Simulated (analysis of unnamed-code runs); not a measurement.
# A hopping polaron: hole on O in Sr₂CeO₄

In Sr₂CeO₄ (Pbam) one electron was removed, and the hole traps itself on an O atom with the lattice distorted round it. The picture follows the energy (PBEsol+U, 84 atoms) while all atoms move in a straight line from the structure with the hole on one atom to that with it on another, 3.3 Å away, keeping the lowest state found at each point.

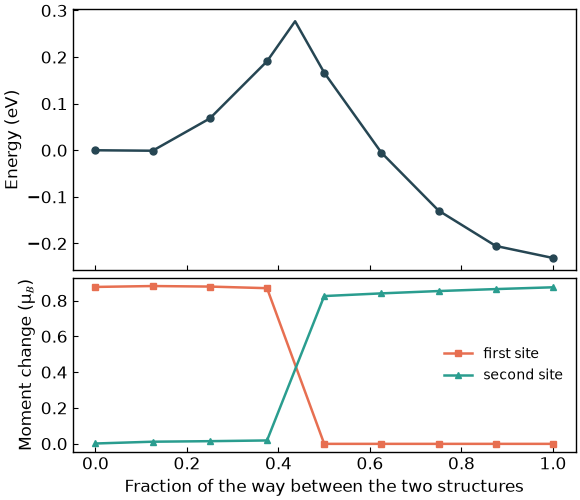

The energy rises to about 0.28 eV, where the state with the hole on the first atom crosses that with it on the second, 0.44 of the way along and the end lies 0.23 eV below the start. At the start the hole sits on the first O atom, whose moment differs from that in the host by 0.88 μB; at the end it sits on the second. The straight line between the structures isn't the lowest path, and only a few of its points were run, so this is a rough figure for the barrier. Both the trapping and the barrier depend on the U that was chosen. The host's structure is taken as given; whether Sr₂CeO₄ has it at room conditions isn't tested.

Unless a measurement is named, the values are calculated.

Wall times in the study that this comes from, which may hold more runs than are used here (Sr2CeO4, 84 atoms, k-mesh 1×1×1, cutoff 420 eV), all on 8 threads of AMD EPYC 9B45 (Zen 5), shared host:

| run | level | charge | runs | wall time |
| --- | --- | --- | --- | --- |
| relaxation of atoms | PBEsol+U | 0 | 1 | 26 s |
| relaxation of atoms | PBEsol+U, spin-polarised | +1 | 2 | 76 s to 2.2 min each |
| SCF, from a saved state | PBEsol+U, spin-polarised | +1 | 10 | 16 s to 3.6 min each |
| SCF | PBEsol+U, spin-polarised | +1 | 1 | 2.3 min |

Each time is that of one step. Some steps read the files of earlier runs, which need not all be listed here.
